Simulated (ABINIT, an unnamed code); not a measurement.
# LiF (P6_3mc): G0W0 with ABINIT, start to end, part 2 of 3

Wanted: ground state, empty states, screening and self-energy for LiF (P6_3mc).

ABINIT 10.8.3.22 (patched build); LDA and many-body steps on it, plane waves. Known limits of the many-body steps: not at the basis limit; coarse k mesh.

So far. Step 2 (Ground state): The gap is direct, at Γ.

## 3. Bands along the symmetry lines

Level of this step: DFT, LDA, plane waves, norm-conserving pseudopotentials (ABINIT).

Levels along a band path, at the cheap level, show where the edges lie and whether the meshes to come will hold them.

File run.abi:

```
acell 3*1.0 Angstrom
rprim 
  3.060939817494 -0.000000000024 0.000000000000
  -1.530469908727 2.650851641417 0.000000000000
  0.000000000000 0.000000000000 4.807324570000
ntypat 2
znucl 3 9
natom 4
typat 1 1 2 2
xred 
  0.333333333333 0.666666666667 0.381154260000
  0.666666666667 0.333333333333 0.881154260000
  0.333333333333 0.666666666667 0.993843740000
  0.666666666667 0.333333333333 0.493843740000
pp_dirpath "pseudos"
pseudos "Li.upf, F.upf"
ecut 36
iscf -2
irdden 1
kptopt 0
nkpt 75
kpt 
  0.00000000 0.00000000 0.00000000
  0.06250000 0.00000000 0.00000000
  0.12500000 0.00000000 0.00000000
  0.18750000 0.00000000 0.00000000
  0.25000000 0.00000000 0.00000000
  0.31250000 0.00000000 0.00000000
  0.37500000 0.00000000 0.00000000
  0.43750000 0.00000000 0.00000000
  0.50000000 0.00000000 0.00000000
  0.47916667 0.04166667 0.00000000
  0.45833333 0.08333333 0.00000000
  0.43750000 0.12500000 0.00000000
  0.41666666 0.16666666 0.00000000
  0.39583333 0.20833333 0.00000000
  0.37500000 0.25000000 0.00000000
  0.35416666 0.29166666 0.00000000
  0.33333333 0.33333333 0.00000000
  0.29166666 0.29166666 0.00000000
  0.25000000 0.25000000 0.00000000
  0.20833333 0.20833333 0.00000000
  0.16666666 0.16666666 0.00000000
  0.12500000 0.12500000 0.00000000
  0.08333333 0.08333333 0.00000000
  0.04166667 0.04166667 0.00000000
  0.00000000 0.00000000 0.00000000
  0.00000000 0.00000000 0.06250000
  0.00000000 0.00000000 0.12500000
  0.00000000 0.00000000 0.18750000
  0.00000000 0.00000000 0.25000000
  0.00000000 0.00000000 0.31250000
  0.00000000 0.00000000 0.37500000
  0.00000000 0.00000000 0.43750000
  0.00000000 0.00000000 0.50000000
  0.06250000 0.00000000 0.50000000
  0.12500000 0.00000000 0.50000000
  0.18750000 0.00000000 0.50000000
  0.25000000 0.00000000 0.50000000
  0.31250000 0.00000000 0.50000000
  0.37500000 0.00000000 0.50000000
  0.43750000 0.00000000 0.50000000
  0.50000000 0.00000000 0.50000000
  0.47916667 0.04166667 0.50000000
  0.45833333 0.08333333 0.50000000
  0.43750000 0.12500000 0.50000000
  0.41666666 0.16666666 0.50000000
  0.39583333 0.20833333 0.50000000
  0.37500000 0.25000000 0.50000000
  0.35416666 0.29166666 0.50000000
  0.33333333 0.33333333 0.50000000
  0.29166666 0.29166666 0.50000000
  0.25000000 0.25000000 0.50000000
  0.20833333 0.20833333 0.50000000
  0.16666666 0.16666666 0.50000000
  0.12500000 0.12500000 0.50000000
  0.08333333 0.08333333 0.50000000
  0.04166667 0.04166667 0.50000000
  0.00000000 0.00000000 0.50000000
  0.50000000 0.00000000 0.50000000
  0.50000000 0.00000000 0.43750000
  0.50000000 0.00000000 0.37500000
  0.50000000 0.00000000 0.31250000
  0.50000000 0.00000000 0.25000000
  0.50000000 0.00000000 0.18750000
  0.50000000 0.00000000 0.12500000
  0.50000000 0.00000000 0.06250000
  0.50000000 0.00000000 0.00000000
  0.33333333 0.33333333 0.50000000
  0.33333333 0.33333333 0.43750000
  0.33333333 0.33333333 0.37500000
  0.33333333 0.33333333 0.31250000
  0.33333333 0.33333333 0.25000000
  0.33333333 0.33333333 0.18750000
  0.33333333 0.33333333 0.12500000
  0.33333333 0.33333333 0.06250000
  0.33333333 0.33333333 0.00000000
istwfk *1
nband 17
nbdbuf 2
tolwfr 1e-08
nstep 40
prtwf 0
prtvol 0
indata_prefix "in"
outdata_prefix "out"
tmpdata_prefix "tmp"
```

Command:

```console
> abinit run.abi > log
```

Numbers of over 12 decimals in the logs are rounded to 6 here.

The log of the run:

```text
.Version 10.8.3.22 of ABINIT. v10.8.2 released Aug 2026.

 Symmetries : space group P6_3 m c (#186); Bravais hP (primitive hexag.)
[... echo of the input left out ...]
== DATASET  1 ==================================================================
-   mpi_nproc: 1, omp_nthreads: -1 (-1 if OMP is not activated)

--- !DatasetInfo
iteration_state: {dtset: 1, }
dimensions: {natom: 4, nkpt: 75, mband: 17, nsppol: 1, nspinor: 1, nspden: 1, mpw: 2751, }
cutoff_energies: {ecut:  36.0, pawecutdg:  -1.0, }
electrons: {nelect:   2.00000000E+01, charge:   0.00000000E+00, occopt:   1.00000000E+00, tsmear:   1.00000000E-02, }

 Real(R)+Recip(G) space primitive vectors, cartesian coordinates (Bohr,Bohr^-1):
 R(1)=  5.7843379  0.0000000  0.0000000  G(1)=  0.1728806  0.0998127  0.0000000
 R(2)= -2.8921690  5.0093836  0.0000000  G(2)=  0.0000000  0.1996254  0.0000000
 R(3)=  0.0000000  0.0000000  9.0845268  G(3)=  0.0000000  0.0000000  0.1100773
 Unit cell volume ucvol=  2.6323296E+02 bohr^3
 Angles (23,13,12)=  9.00000000E+01  9.00000000E+01  1.20000000E+02 degrees

 getcut: wavevector=  0.0000  0.0000  0.0000  ngfft=  32  32  50
         ecut(hartree)=     36.000   => boxcut(ratio)=   2.03775

--- Pseudopotential description ------------------------------------------------
- Li Generated using ONCVPSP code by D. R. Hamann
-  3.00000   3.00000  180309                  znucl, zion, pspdat
12 -1012 1 -1 1944                            pspcod,pspxc,lmax,lloc,mmax
     nproj     2     2     0
  pspatm : epsatm=    2.61415252
         --- l  ekb(1:nproj) -->
             0   -4.854561   -1.448487
             1   -2.179236   -0.444438
 pspatm: atomic psp has been read  and splines computed

- F Generated using ONCVPSP code by D. R. Hamann
-  9.00000   7.00000  201202                  znucl, zion, pspdat
12 -1012 2 -1 824                             pspcod,pspxc,lmax,lloc,mmax
     nproj     2     2     1
  pspatm : epsatm=    4.94580260
         --- l  ekb(1:nproj) -->
             0    6.487052    1.061847
[...]
2   -2.364936
 pspatm: atomic psp has been read  and splines computed

--------------------------------------------------------------------------------

================================================================================
 prteigrs : about to open file out_EIG
 Non-SCF case, kpt    1 (  0.00000  0.00000  0.00000), residuals and eigenvalues=
  4.89E-09  8.43E-10  2.28E-09  3.43E-09  5.02E-09  2.32E-09  6.09E-09  5.76E-09
  8.84E-09  8.23E-09  2.05E-09  7.52E-09  9.61E-09  3.28E-09  6.97E-09  1.36E-07
  1.58E-04
 -1.5411E+00 -1.5392E+00 -7.9874E-01 -7.8975E-01 -1.8464E-01 -1.1891E-01
 -1.1891E-01 -1.0671E-01 -1.0671E-01 -1.0110E-01  1.7925E-01  3.3405E-01
  4.5524E-01  5.7215E-01  5.7215E-01  6.1217E-01  6.1230E-01
 Non-SCF case, kpt    2 (  0.06250  0.00000  0.00000), residuals and eigenvalues=
[...]
Non-SCF case, kpt   74 (  0.33333  0.33333  0.06250), residuals and eigenvalues=
[...]
4.1763E-01  4.1763E-01  5.4441E-01  5.4441E-01  5.5800E-01
 Non-SCF case, kpt   75 (  0.33333  0.33333  0.00000), residuals and eigenvalues=
[...]
-1.5390E+00 -1.5390E+00 -7.9054E-01 -7.9054E-01 -1.8084E-01 -1.4613E-01
 -1.4613E-01 -1.4014E-01 -1.2425E-01 -1.2425E-01  3.3306E-01  3.7704E-01
  4.1922E-01  4.1922E-01  5.4276E-01  5.4276E-01  5.5523E-01

--- !ResultsGS
iteration_state: {dtset: 1, }
comment   : Summary of ground state results
lattice_vectors:
- [  5.7843379,  -0.0000000,   0.0000000, ]
- [ -2.8921690,   5.0093836,   0.0000000, ]
- [  0.0000000,   0.0000000,   9.0845268, ]
lattice_lengths: [   5.78434,    5.78434,    9.08453, ]
lattice_angles: [ 90.000,  90.000, 120.000, ] # degrees, (23, 13, 12)
lattice_volume:   2.6323296E+02
convergence: {deltae:  0.000E+00, res2:  0.000E+00, residm:  9.970E-09, diffor:  0.000E+00, }
etotal    :  -6.36546068E+01
entropy   :   0.00000000E+00
fermie    :  -1.01102758E-01
cartesian_stress_tensor: null
pressure_GPa: null
xred      :
- [  3.3333E-01,   6.6667E-01,   3.8115E-01, Li]
- [  6.6667E-01,   3.3333E-01,   8.8115E-01, Li]
- [  3.3333E-01,   6.6667E-01,   9.9384E-01,  F]
- [  6.6667E-01,   3.3333E-01,   4.9384E-01,  F]
cartesian_forces: null
force_length_stats: {min: null, max: null, mean: null, }

 Integrated electronic density in atomic spheres:
 ------------------------------------------------
 Atom  Sphere_radius  Integrated_density
[...]
================================================================================

 ----iterations are completed or convergence reached----

 Mean square residual over all n,k,spin=   41.789E-10; max=  99.698E-10
 reduced coordinates (array xred) for    4 atoms
[...]
0.333333333333      0.666666666667      0.993843740000
       0.666666666667      0.333333333333      0.493843740000

 cartesian coordinates (angstrom) at end:
    1      1.333e-11     1.767234     1.832332
    2      1.530470     0.883617     4.235995
    3      1.333e-11     1.767234     4.777729
    4      1.530470     0.883617     2.374067
 length scales=  1.889726125908  1.889726125908  1.889726125908 bohr
              =  1.000000000000  1.000000000000  1.000000000000 angstroms
 prteigrs : about to open file out_EIG
 Eigenvalues (hartree) for nkpt=  75  k points:
 kpt#   1, nband= 17, wtk=  1.00000, kpt=  0.0000  0.0000  0.0000 (reduced coord)
[...]
kpt#   2, nband= 17, wtk=  1.00000, kpt=  0.0625  0.0000  0.0000 (reduced coord)
[...]
kpt#   3, nband= 17, wtk=  1.00000, kpt=  0.1250  0.0000  0.0000 (reduced coord)
[...]
kpt#  74, nband= 17, wtk=  1.00000, kpt=  0.3333  0.3333  0.0625 (reduced coord)
[...]
0.55800
 kpt#  75, nband= 17, wtk=  1.00000, kpt=  0.3333  0.3333  0.0000 (reduced coord)
  -1.53899   -1.53899   -0.79054   -0.79054   -0.18084   -0.14613   -0.14613   -0.14014
  -0.12425   -0.12425    0.33306    0.37704    0.41922    0.41922    0.54276    0.54276
   0.55523

== END DATASET(S) ==============================================================
================================================================================

 -outvars: echo values of variables after computation  --------
            nband          17
             nkpt          75
          spgroup         186
 [... the other variables as echoed above ...]

 Calculation completed.
```

This step gave:

```yaml
gap: 7.629 eV
k_of_the_valence_top: 0, 0, 0
k_of_the_conduction_bottom: 0, 0, 0
least_direct_gap: 7.629 eV
```

The gap is 7.629 eV, as in the run before at this level.

The electronic bands at the labelled points (eV, zero at the top of the highest filled band):

```tsv
point	band 7	band 8	band 9	band 10	band 11	band 12	band 13	band 14
Γ	-0.48	-0.15	-0.15	0.00	7.63	11.84	15.14	18.32
M	-1.07	-1.05	-0.57	-0.40	10.99	11.95	14.71	14.79
K	-1.23	-1.06	-0.63	-0.63	11.81	13.01	14.16	14.16
Γ	-0.48	-0.15	-0.15	0.00	7.63	11.84	15.14	18.32
A	-0.32	-0.32	-0.32	-0.32	9.31	9.31	17.41	17.41
L	-0.73	-0.73	-0.59	-0.59	10.93	10.93	14.71	14.71
H	-1.37	-1.37	-0.39	-0.39	12.26	12.26	13.26	13.26
A	-0.32	-0.32	-0.32	-0.32	9.31	9.31	17.41	17.41
jump to L	-0.73	-0.73	-0.59	-0.59	10.93	10.93	14.71	14.71
M	-1.07	-1.05	-0.57	-0.40	10.99	11.95	14.71	14.79
jump to H	-1.37	-1.37	-0.39	-0.39	12.26	12.26	13.26	13.26
K	-1.23	-1.06	-0.63	-0.63	11.81	13.01	14.16	14.16
```

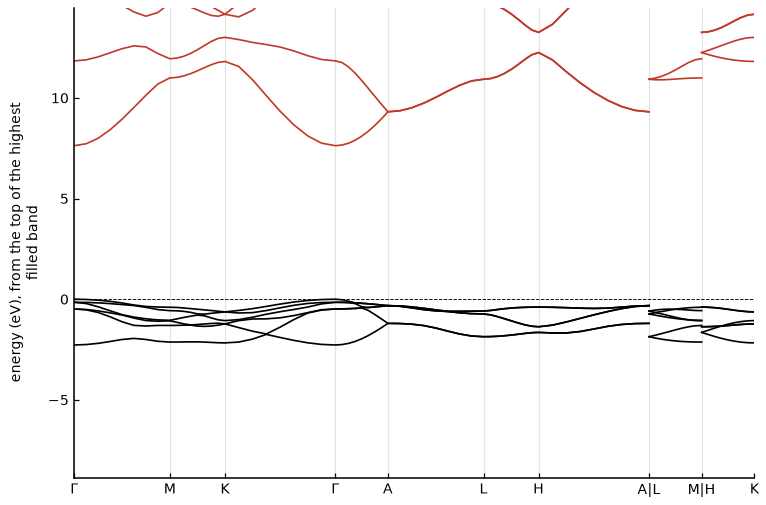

Electronic bands along the path; lines of filled and empty bands in two colours.

## 4. Empty states on the mesh, 3×3×2 mesh, 33 bands

The sums over transitions need many empty states on a uniform mesh; this step solves for them.

File run.abi:

```
acell 3*1.0 Angstrom
rprim 
  3.060939817494 -0.000000000024 0.000000000000
  -1.530469908727 2.650851641417 0.000000000000
  0.000000000000 0.000000000000 4.807324570000
ntypat 2
znucl 3 9
natom 4
typat 1 1 2 2
xred 
  0.333333333333 0.666666666667 0.381154260000
  0.666666666667 0.333333333333 0.881154260000
  0.333333333333 0.666666666667 0.993843740000
  0.666666666667 0.333333333333 0.493843740000
pp_dirpath "pseudos"
pseudos "Li.upf, F.upf"
ecut 36
ngkpt 3 3 2
nshiftk 1
shiftk 0 0 0
kptopt 1
chksymbreak 0
iscf -2
irdden 1
istwfk *1
nband 33
nbdbuf 4
tolwfr 1e-09
nstep 60
prtvol 0
indata_prefix "in"
outdata_prefix "out"
tmpdata_prefix "tmp"
```

Command:

```console
> abinit run.abi > log
```

The log of the run:

```text
.Version 10.8.3.22 of ABINIT. v10.8.2 released Aug 2026.

 Symmetries : space group P6_3 m c (#186); Bravais hP (primitive hexag.)
[... echo of the input left out ...]
== DATASET  1 ==================================================================
-   mpi_nproc: 1, omp_nthreads: -1 (-1 if OMP is not activated)

--- !DatasetInfo
iteration_state: {dtset: 1, }
dimensions: {natom: 4, nkpt: 6, mband: 33, nsppol: 1, nspinor: 1, nspden: 1, mpw: 2730, }
cutoff_energies: {ecut:  36.0, pawecutdg:  -1.0, }
electrons: {nelect:   2.00000000E+01, charge:   0.00000000E+00, occopt:   1.00000000E+00, tsmear:   1.00000000E-02, }

 Real(R)+Recip(G) space primitive vectors, cartesian coordinates (Bohr,Bohr^-1):
 R(1)=  5.7843379  0.0000000  0.0000000  G(1)=  0.1728806  0.0998127  0.0000000
 R(2)= -2.8921690  5.0093836  0.0000000  G(2)=  0.0000000  0.1996254  0.0000000
 R(3)=  0.0000000  0.0000000  9.0845268  G(3)=  0.0000000  0.0000000  0.1100773
 Unit cell volume ucvol=  2.6323296E+02 bohr^3
 Angles (23,13,12)=  9.00000000E+01  9.00000000E+01  1.20000000E+02 degrees

 getcut: wavevector=  0.0000  0.0000  0.0000  ngfft=  32  32  50
         ecut(hartree)=     36.000   => boxcut(ratio)=   2.03775

--- Pseudopotential description ------------------------------------------------
- Li Generated using ONCVPSP code by D. R. Hamann
-  3.00000   3.00000  180309                  znucl, zion, pspdat
12 -1012 1 -1 1944                            pspcod,pspxc,lmax,lloc,mmax
     nproj     2     2     0
  pspatm : epsatm=    2.61415252
         --- l  ekb(1:nproj) -->
             0   -4.854561   -1.448487
             1   -2.179236   -0.444438
 pspatm: atomic psp has been read  and splines computed

- F Generated using ONCVPSP code by D. R. Hamann
-  9.00000   7.00000  201202                  znucl, zion, pspdat
12 -1012 2 -1 824                             pspcod,pspxc,lmax,lloc,mmax
     nproj     2     2     1
  pspatm : epsatm=    4.94580260
         --- l  ekb(1:nproj) -->
             0    6.487052    1.061847
[...]
2   -2.364936
 pspatm: atomic psp has been read  and splines computed

--------------------------------------------------------------------------------

================================================================================
 prteigrs : about to open file out_EIG
 Non-SCF case, kpt    1 (  0.00000  0.00000  0.00000), residuals and eigenvalues=
  2.10E-10  1.55E-10  4.77E-10  1.51E-10  1.08E-10  4.47E-10  5.92E-10  2.44E-10
  8.87E-11  6.98E-10  1.19E-10  1.53E-10  1.83E-10  2.73E-10  3.29E-10  6.64E-11
  8.42E-10  8.30E-10  4.68E-10  6.11E-10  5.57E-11  5.48E-10  7.15E-11  1.20E-10
[...]
1.45E-08
 -1.5411E+00 -1.5392E+00 -7.9874E-01 -7.8975E-01 -1.8464E-01 -1.1891E-01
 -1.1891E-01 -1.0671E-01 -1.0671E-01 -1.0110E-01  1.7925E-01  3.3405E-01
  4.5524E-01  5.7215E-01  5.7215E-01  6.1217E-01  6.1217E-01  6.3686E-01
  7.6606E-01  7.9111E-01  7.9111E-01  8.9303E-01  8.9303E-01  9.2429E-01
  1.0462E+00  1.0462E+00  1.0512E+00  1.1316E+00  1.1426E+00  1.1426E+00
[...]
prteigrs : prtvol=0 or 1, do not print more k-points.

--- !ResultsGS
iteration_state: {dtset: 1, }
comment   : Summary of ground state results
lattice_vectors:
- [  5.7843379,  -0.0000000,   0.0000000, ]
- [ -2.8921690,   5.0093836,   0.0000000, ]
- [  0.0000000,   0.0000000,   9.0845268, ]
lattice_lengths: [   5.78434,    5.78434,    9.08453, ]
lattice_angles: [ 90.000,  90.000, 120.000, ] # degrees, (23, 13, 12)
lattice_volume:   2.6323296E+02
convergence: {deltae:  0.000E+00, res2:  0.000E+00, residm:  9.921E-10, diffor:  0.000E+00, }
etotal    :  -6.36546068E+01
entropy   :   0.00000000E+00
fermie    :  -1.01102758E-01
cartesian_stress_tensor: null
pressure_GPa: null
xred      :
- [  3.3333E-01,   6.6667E-01,   3.8115E-01, Li]
- [  6.6667E-01,   3.3333E-01,   8.8115E-01, Li]
- [  3.3333E-01,   6.6667E-01,   9.9384E-01,  F]
- [  6.6667E-01,   3.3333E-01,   4.9384E-01,  F]
cartesian_forces: null
force_length_stats: {min: null, max: null, mean: null, }

 Integrated electronic density in atomic spheres:
 ------------------------------------------------
 Atom  Sphere_radius  Integrated_density
[...]
================================================================================

 ----iterations are completed or convergence reached----

 Mean square residual over all n,k,spin=   35.932E-11; max=  99.206E-11
 reduced coordinates (array xred) for    4 atoms
[...]
0.333333333333      0.666666666667      0.993843740000
       0.666666666667      0.333333333333      0.493843740000

 cartesian coordinates (angstrom) at end:
    1      1.333e-11     1.767234     1.832332
    2      1.530470     0.883617     4.235995
    3      1.333e-11     1.767234     4.777729
    4      1.530470     0.883617     2.374067
 length scales=  1.889726125908  1.889726125908  1.889726125908 bohr
              =  1.000000000000  1.000000000000  1.000000000000 angstroms
 prteigrs : about to open file out_EIG
 Eigenvalues (hartree) for nkpt=   6  k points:
 kpt#   1, nband= 33, wtk=  0.05556, kpt=  0.0000  0.0000  0.0000 (reduced coord)
[...]
0.61217    0.63686    0.76606    0.79111    0.79111    0.89303    0.89303    0.92429
   1.04621    1.04621    1.05123    1.13156    1.14260    1.14260    1.21148    1.27372
   1.37949
 prteigrs : prtvol=0 or 1, do not print more k-points.

== END DATASET(S) ==============================================================
================================================================================

 -outvars: echo values of variables after computation  --------
            nband          33
             nkpt           6
          spgroup         186
 [... the other variables as echoed above ...]

 Calculation completed.
```

This step gave:

| Property | Result |
| --- | --- |
| gap | 7.629 eV |
| k of the valence top | 0, 0, 0 |
| k of the conduction bottom | 0, 0, 0 |
| least direct gap | 7.629 eV |
| k points computed | 6 |
| lowest point of the top converged band, above the valence top | 32.48 eV |

On this mesh the gap is 7.629 eV.

(Part 2 of 3 ends here.)

[Paths, hosts, dates, memory and timing lines, banners, echoed tables and standing remarks are left out of the program output.]

[Logs are printed without paths, hosts, clocks, repeated set-up lines and the standing remarks that a program may print on its own settings, such as how far it seeks lower states.]

[Runs of the session that timed out or met a known fault of the program may be left out.]

[Hosts, paths, dates, database ids (printed as entryN), source tags and the programs' standing remarks are cut or masked in the printed files.]

[G0W0 gaps are taken among the corrected bands and points alone; a level outside them can change the order at an edge.]

[Where the unnamed code stands beside ABINIT at settings called matched, ABINIT's density can come from a denser mesh and the files from another edition; pairs whose starting gaps differed by over 0.03 eV were left out, so agreement reads better than it is.]
